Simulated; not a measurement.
C₂H₈BGa: molecular dynamics (part 1 of 2)

The run: molecular dynamics of C₂H₈BGa. Method and program: RKS r2SCAN-rvv10/def2-SVP.

The geometry comes from this level: PBE0-D4/def2-TZVP.

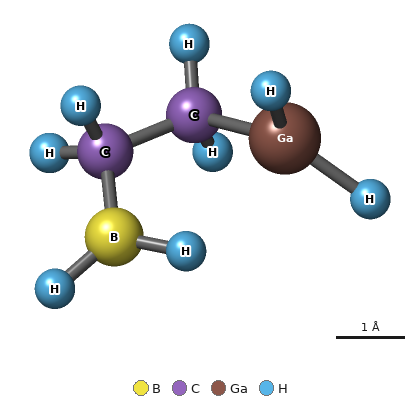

The input geometry (ball-and-stick view, seen at a tilt). Sticks mark near contacts. Bond lengths as drawn: B–C 1.54 Å, B–H 1.19 to 1.22 Å, C–C 1.53 Å, C–Ga 1.99 Å, C–H 1.09 to 1.11 Å and Ga–H 1.57 to 1.58 Å.

**The input**
```yaml
crystal:
  periodic: [false, false, false]
  atoms:
    - {symbol: B, position_ang: [-0.858375, 1.246123, 0.298659]}
    - {symbol: C, position_ang: [-0.516273, 0.374359, -0.922607]}
    - {symbol: C, position_ang: [0.034845, -1.014783, -0.588076]}
    - {symbol: Ga, position_ang: [1.135685, -0.760185, 1.048193]}
    - {symbol: H, position_ang: [-1.593490, 2.188204, 0.295229]}
    - {symbol: H, position_ang: [-0.279777, 1.020904, 1.350343]}
    - {symbol: H, position_ang: [-1.267678, 0.388017, -1.719775]}
    - {symbol: H, position_ang: [0.307636, 1.007578, -1.323817]}
    - {symbol: H, position_ang: [-0.786572, -1.702144, -0.372041]}
    - {symbol: H, position_ang: [0.600736, -1.445222, -1.418374]}
    - {symbol: H, position_ang: [2.387507, 0.194857, 0.947303]}
    - {symbol: H, position_ang: [0.835767, -1.497708, 2.404942]}
basis:
  gaussian: {orbitals: def2-SVP}
hamiltonian: {xc: {name: r2SCAN}, dispersion: rvv10}
md: {timestep: 0.5 fs, n_steps: 20, ensemble: nvt_langevin, temperature: 500, initial_velocities: maxwell_boltzmann, friction: 0.01, seed: 459}
```

Hardware: 4 threads of Intel Xeon @ 2.80GHz, 23 GiB of memory available, shared host.

Launched with:
```bash
dft run in.yaml --threads 4 --pin off --events-out ev --progress --plain --max-ram 10444MiB
```

**The program's output**
```
Functional definition: r2SCAN+rVV10
  name "r2SCAN+rVV10"
  cite "Furness, Kaplan, Ning, Perdew & Sun, J. Phys. Chem. Lett. 11, 8208 (2020) doi:10.1021/acs.jpclett.0c02405"
  cite "Furness, Kaplan, Ning, Perdew & Sun, J. Phys. Chem. Lett. 11, 9248 (2020) doi:10.1021/acs.jpclett.0c03077"
  cite "Vydrov & Van Voorhis, J. Chem. Phys. 133, 244103 (2010) doi:10.1063/1.3521275"
  cite "Sabatini, Gorni & de Gironcoli, Phys. Rev. B 87, 041108(R) (2013) doi:10.1103/PhysRevB.87.041108"
  cite "Ning et al., Phys. Rev. B 106, 075422 (2022) doi:10.1103/PhysRevB.106.075422"
  parent "r2scan"
  parameter k0 = 0.174
  parameter k1 = 0.065
  parameter a1 = 4.9479
  exchange = r2scan_x(k0 = k0, k1 = k1, a1 = a1)
  correlation = r2scan_c + rvv10(11.95, 0.0093)
1289 factors; their error is unknown
mean field evaluation 1: about -55235.4400 eV, gradient 6.1e1 eV
mean field evaluation 2: about -55219.2248 eV, gradient 9.8e1 eV
mean field evaluation 4: about -55244.1629 eV, gradient 3.9e0 eV
mean field evaluation 8: about -55244.2042 eV, gradient 2.4e-1 eV
mean field evaluation 16: about -55244.1515 eV, gradient 2.5e-4 eV
mean field -55244.15154203 eV, -2030.1851233388 hartree, gradient 1.9e-5 eV, S^2 0.000000; 0 other end points of the search recorded, 0 dependent functions left out
the calculation of the forces begins
reference -55244.15155485 eV, -2030.1851238098 hartree; 28, 28 occupied and 86, 86 virtual orbitals, 1289 factors
md step     0: t =     0.00 fs  T =   458.3 K  F+E_penalty+E_count = -55244.15154203 eV  E_kin = 0.710930 eV  (29 SCF iters)
these checks for a lower state are left out or cut short: starts, cluster_reference, orbital_swaps, neighbouring_geometries, increment
1289 factors; their error is unknown
mean field -55244.14113154 eV, -2030.1847407604 hartree, gradient 1.3e-5 eV, S^2 0.000000; 0 other end points of the search recorded, 0 dependent functions left out
[... from here on the field's lines of each further geometry are left out, up to the last ...]
md step     1: t =     0.50 fs  T =   438.1 K  F+E_penalty+E_count = -55244.14113154 eV  E_kin = 0.679480 eV  (30 SCF iters)
md step     2: t =     1.00 fs  T =   423.2 K  F+E_penalty+E_count = -55244.10839540 eV  E_kin = 0.656437 eV  (30 SCF iters)
md step     3: t =     1.50 fs  T =   402.6 K  F+E_penalty+E_count = -55244.06102583 eV  E_kin = 0.624552 eV  (29 SCF iters)
md step     4: t =     2.00 fs  T =   359.4 K  F+E_penalty+E_count = -55244.01030026 eV  E_kin = 0.557396 eV  (30 SCF iters)
md step     5: t =     2.50 fs  T =   349.5 K  F+E_penalty+E_count = -55243.96710717 eV  E_kin = 0.542110 eV  (30 SCF iters)
md step     6: t =     3.00 fs  T =   351.7 K  F+E_penalty+E_count = -55243.93647367 eV  E_kin = 0.545469 eV  (30 SCF iters)
md step     7: t =     3.50 fs  T =   336.4 K  F+E_penalty+E_count = -55243.91882147 eV  E_kin = 0.521849 eV  (29 SCF iters)
md step     8: t =     4.00 fs  T =   331.5 K  F+E_penalty+E_count = -55243.91175113 eV  E_kin = 0.514176 eV  (30 SCF iters)
md step     9: t =     4.50 fs  T =   310.6 K  F+E_penalty+E_count = -55243.90810068 eV  E_kin = 0.481807 eV  (30 SCF iters)
md step    10: t =     5.00 fs  T =   344.5 K  F+E_penalty+E_count = -55243.90324464 eV  E_kin = 0.534346 eV  (30 SCF iters)
md step    11: t =     5.50 fs  T =   333.9 K  F+E_penalty+E_count = -55243.89434255 eV  E_kin = 0.517883 eV  (30 SCF iters)
md step    12: t =     6.00 fs  T =   322.0 K  F+E_penalty+E_count = -55243.87915740 eV  E_kin = 0.499499 eV  (30 SCF iters)
md step    13: t =     6.50 fs  T =   293.2 K  F+E_penalty+E_count = -55243.85934711 eV  E_kin = 0.454783 eV  (30 SCF iters)
md step    14: t =     7.00 fs  T =   288.5 K  F+E_penalty+E_count = -55243.83855256 eV  E_kin = 0.447430 eV  (30 SCF iters)
md step    15: t =     7.50 fs  T =   278.3 K  F+E_penalty+E_count = -55243.81988752 eV  E_kin = 0.431650 eV  (30 SCF iters)
md step    16: t =     8.00 fs  T =   287.1 K  F+E_penalty+E_count = -55243.80586433 eV  E_kin = 0.445388 eV  (30 SCF iters)
md step    17: t =     8.50 fs  T =   274.1 K  F+E_penalty+E_count = -55243.79953762 eV  E_kin = 0.425086 eV  (29 SCF iters)
md step    18: t =     9.00 fs  T =   292.1 K  F+E_penalty+E_count = -55243.80383917 eV  E_kin = 0.453159 eV  (30 SCF iters)
md step    19: t =     9.50 fs  T =   288.8 K  F+E_penalty+E_count = -55243.81548467 eV  E_kin = 0.448019 eV  (30 SCF iters)
the calculation of the forces begins
reference -55243.83205767 eV, -2030.1733825053 hartree; 28, 28 occupied and 86, 86 virtual orbitals, 1289 factors
1289 factors; their error is unknown
mean field evaluation 192: about -55243.8319 eV, gradient 2.1e-1 eV
mean field -55243.83204492 eV, -2030.1733820367 hartree, gradient 2.3e-5 eV, S^2 0.000000; 1 other end points of the search recorded, 0 dependent functions left out
the calculation of the forces begins
reference -55243.83205767 eV, -2030.1733825053 hartree; 28, 28 occupied and 86, 86 virtual orbitals, 1289 factors
md step    20: t =    10.00 fs  T =   297.0 K  F+E_penalty+E_count = -55243.83204492 eV  E_kin = 0.460633 eV  (30 SCF iters)
```

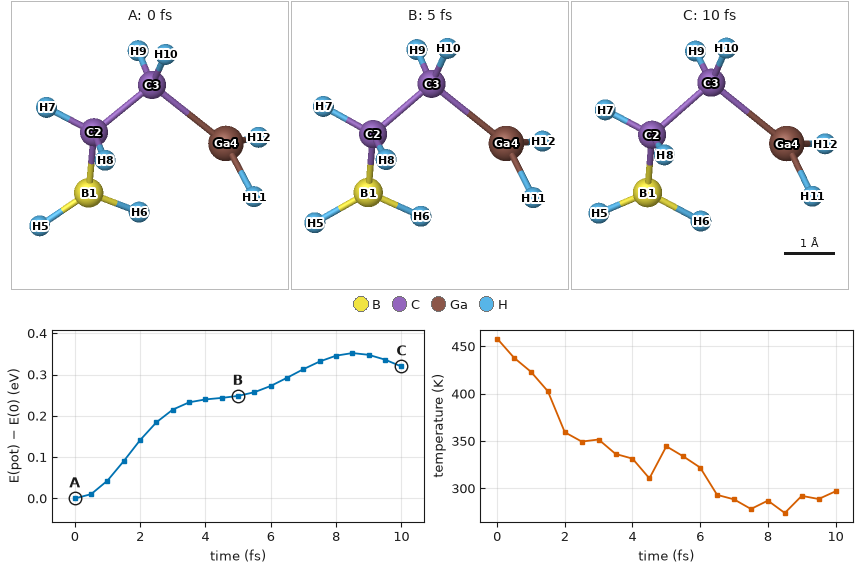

Frames of the molecular dynamics (ball-and-stick, seen at a tilt) above the curves, on which the letters mark them. The trajectory kept here has 21 frames over 10 fs. The temperature starts at 458 K, ranges from 274 to 458 K and averages 300 K over the second half. The potential energy ends 0.319 eV above its first value. After an unweighted best fit of the last frame on the first, the root-mean-square displacement is 0.16 Å, and H5 has moved furthest (0.37 Å).

```
Total energy: -55243.83205767 eV, -2030.1733825053 hartree
Atom 0 at    -0.869632     1.276789     0.343633 Å, force     1.810773    -0.902570     0.033327 eV/Å
Atom 1 at    -0.518838     0.463639    -0.967042 Å, force     0.434615    -1.637086     1.925222 eV/Å
Atom 2 at    -0.029213    -1.042959    -0.604326 Å, force    -0.579543     0.686435     1.075125 eV/Å
Atom 3 at     1.149235    -0.772284     1.054143 Å, force     0.114163     0.354992    -0.810315 eV/Å
Atom 4 at    -1.814741     1.942178     0.518307 Å, force    -0.828482     0.534076     0.062936 eV/Å
Atom 5 at    -0.067200     1.230552     1.328613 Å, force    -0.440583    -0.202630    -0.562434 eV/Å
Atom 6 at    -1.383436     0.437071    -1.586548 Å, force    -0.933146    -0.010179    -1.211734 eV/Å
Atom 7 at     0.305372     0.932466    -1.493616 Å, force     0.466251     0.528152    -0.340247 eV/Å
Atom 8 at    -0.915609    -1.659311    -0.282881 Å, force     0.512005     0.405448    -0.353833 eV/Å
Atom 9 at     0.476240    -1.595232    -1.431012 Å, force    -0.190051     0.484638     0.200283 eV/Å
Atom 10 at     2.408876     0.176494     0.821005 Å, force    -0.142529    -0.148371    -0.005996 eV/Å
Atom 11 at     1.038582    -1.404015     2.480500 Å, force    -0.223472    -0.092906    -0.012334 eV/Å
Dipole moment:    -0.233508     0.021655    -0.239769 e Å
```

**Trajectory as extended XYZ (Å, eV, eV/Å), 21 frames, from step=0 to step=20**
```
12
Properties=species:S:1:pos:R:3:forces:R:3 step=0 time_fs=0.0 energy=-55244.15154 temperature=458.3
B    -0.8584    1.2461    0.2987    0.0380  -0.0604  -0.0717
C    -0.5163    0.3744   -0.9226    0.0063  -0.1542   0.1928
C     0.0348   -1.0148   -0.5881    0.1875   0.1754   0.2374
Ga    1.1357   -0.7602    1.0482   -0.0098   0.0452   0.0432
H    -1.5935    2.1882    0.2952   -0.1856   0.2465   0.0010
H    -0.2798    1.0209    1.3503    0.1427  -0.0785   0.2024
H    -1.2677    0.3880   -1.7198   -0.2223   0.0319  -0.2646
H     0.3076    1.0076   -1.3238    0.1670   0.1818  -0.0826
H    -0.7866   -1.7021   -0.3720   -0.2568  -0.2204   0.0641
H     0.6007   -1.4452   -1.4184    0.1733  -0.1611  -0.2666
H     2.3875    0.1949    0.9473   -0.0497  -0.0346  -0.0031
H     0.8358   -1.4977    2.4049    0.0094   0.0285  -0.0523
12
Properties=species:S:1:pos:R:3:forces:R:3 step=1 time_fs=0.5 energy=-55244.14113 temperature=438.1
B    -0.8590    1.2472    0.3023   -0.1293   0.2061  -0.1181
C    -0.5161    0.3804   -0.9232    0.0236  -0.1388  -0.1862
C     0.0320   -1.0165   -0.5911    0.1796   0.5760   0.5537
Ga    1.1364   -0.7613    1.0480    0.0319   0.0598   0.0751
H    -1.6147    2.1906    0.3068    0.0149  -0.0213  -0.0010
H    -0.2690    1.0297    1.3464    0.1545  -0.0907   0.2537
H    -1.2889    0.3879   -1.7158    0.0768   0.0589  -0.0278
H     0.3182    1.0120   -1.3372   -0.1391  -0.0086   0.0354
H    -0.7840   -1.6974   -0.3768   -0.5126  -0.3764   0.1623
H     0.5893   -1.4562   -1.4072    0.4048  -0.2456  -0.6044
H     2.3939    0.1978    0.9387   -0.1248  -0.0946   0.0064
H     0.8452   -1.4953    2.4177    0.0195   0.0751  -0.1491
12
Properties=species:S:1:pos:R:3:forces:R:3 step=2 time_fs=1.0 energy=-55244.10840 temperature=423.2
B    -0.8597    1.2478    0.3057   -0.2882   0.4556  -0.1544
C    -0.5157    0.3862   -0.9242    0.0235  -0.1304  -0.5279
C     0.0291   -1.0180   -0.5939    0.1716   0.9255   0.8316
Ga    1.1369   -0.7625    1.0480    0.0691   0.0689   0.1103
H    -1.6361    2.1929    0.3177    0.2155  -0.2765  -0.0046
H    -0.2579    1.0382    1.3429    0.1576  -0.0995   0.2890
H    -1.3098    0.3874   -1.7123    0.3731   0.0903   0.1864
H     0.3294    1.0166   -1.3493   -0.4306  -0.1828   0.1469
H    -0.7825   -1.6930   -0.3802   -0.7400  -0.5063   0.2508
H     0.5776   -1.4680   -1.3979    0.6089  -0.3195  -0.8954
H     2.3995    0.2000    0.9293   -0.1888  -0.1465   0.0171
H     0.8548   -1.4924    2.4312    0.0282   0.1211  -0.2498
12
Properties=species:S:1:pos:R:3:forces:R:3 step=3 time_fs=1.5 energy=-55244.06103 temperature=402.6
B    -0.8603    1.2482    0.3092   -0.4283   0.6712  -0.1889
C    -0.5149    0.3917   -0.9253   -0.0234  -0.1564  -0.7975
C     0.0262   -1.0192   -0.5966    0.1838   1.2018   1.0517
Ga    1.1376   -0.7637    1.0481    0.1033   0.0753   0.1391
H    -1.6569    2.1943    0.3286    0.4008  -0.5023  -0.0100
H    -0.2460    1.0469    1.3390    0.1578  -0.1067   0.3232
H    -1.3303    0.3862   -1.7072    0.6433   0.1261   0.3565
H     0.3389    1.0203   -1.3599   -0.6607  -0.3123   0.2283
H    -0.7820   -1.6894   -0.3823   -0.9313  -0.6026   0.3276
H     0.5661   -1.4811   -1.3910    0.7649  -0.3651  -1.1126
H     2.4045    0.2019    0.9204   -0.2434  -0.1910   0.0274
H     0.8649   -1.4892    2.4447    0.0333   0.1621  -0.3449
12
Properties=species:S:1:pos:R:3:forces:R:3 step=4 time_fs=2.0 energy=-55244.01030 temperature=359.4
B    -0.8610    1.2487    0.3124   -0.5444   0.8432  -0.2084
C    -0.5140    0.3970   -0.9266   -0.0926  -0.2099  -1.0032
C     0.0234   -1.0202   -0.5991    0.1816   1.3607   1.2057
Ga    1.1382   -0.7648    1.0483    0.1321   0.0777   0.1630
H    -1.6773    2.1945    0.3403    0.5658  -0.6926  -0.0209
H    -0.2337    1.0554    1.3349    0.1542  -0.1112   0.3490
H    -1.3495    0.3843   -1.7009    0.8761   0.1645   0.4804
H     0.3467    1.0225   -1.3696   -0.8350  -0.4001   0.2837
H    -0.7840   -1.6868   -0.3837   -1.0387  -0.6356   0.3820
H     0.5561   -1.4957   -1.3859    0.8544  -0.3661  -1.2376
H     2.4090    0.2031    0.9127   -0.2891  -0.2280   0.0358
H     0.8749   -1.4866    2.4569    0.0355   0.1974  -0.4295
12
Properties=species:S:1:pos:R:3:forces:R:3 step=5 time_fs=2.5 energy=-55243.96711 temperature=349.5
B    -0.8615    1.2494    0.3152   -0.6242   0.9647  -0.1895
C    -0.5135    0.4025   -0.9280   -0.1612  -0.3007  -1.1382
C     0.0206   -1.0206   -0.6012    0.1558   1.3606   1.2765
Ga    1.1388   -0.7657    1.0485    0.1574   0.0858   0.1743
H    -1.6971    2.1924    0.3522    0.7048  -0.8389  -0.0336
H    -0.2202    1.0641    1.3315    0.1332  -0.1091   0.3408
H    -1.3670    0.3815   -1.6935    1.0653   0.2096   0.5554
H     0.3533    1.0233   -1.3768   -0.9621  -0.4503   0.3090
H    -0.7887   -1.6860   -0.3837   -1.0335  -0.5816   0.4020
H     0.5483   -1.5119   -1.3827    0.8573  -0.3019  -1.2441
H     2.4130    0.2045    0.9056   -0.3287  -0.2617   0.0436
H     0.8839   -1.4841    2.4671    0.0358   0.2236  -0.4962
12
Properties=species:S:1:pos:R:3:forces:R:3 step=6 time_fs=3.0 energy=-55243.93647 temperature=351.7
B    -0.8617    1.2503    0.3179   -0.6616   1.0461  -0.1343
C    -0.5131    0.4081   -0.9299   -0.2280  -0.4288  -1.1818
C     0.0174   -1.0212   -0.6030    0.1361   1.2342   1.2527
Ga    1.1396   -0.7666    1.0488    0.1824   0.1029   0.1690
H    -1.7159    2.1880    0.3646    0.8187  -0.9491  -0.0473
H    -0.2050    1.0743    1.3295    0.0895  -0.1045   0.2927
H    -1.3820    0.3788   -1.6846    1.1965   0.2547   0.5756
H     0.3578    1.0224   -1.3827   -1.0330  -0.4628   0.3057
H    -0.7955   -1.6869   -0.3815   -0.9436  -0.4657   0.3896
H     0.5422   -1.5289   -1.3825    0.7736  -0.1729  -1.1290
H     2.4162    0.2067    0.8985   -0.3641  -0.2944   0.0512
H     0.8931   -1.4815    2.4753    0.0334   0.2404  -0.5441
```

The run behind this (12 atoms in its input) took 66 s on 4 threads of Intel Xeon at 2.8 GHz. The machine was shared, and the program was a development build.
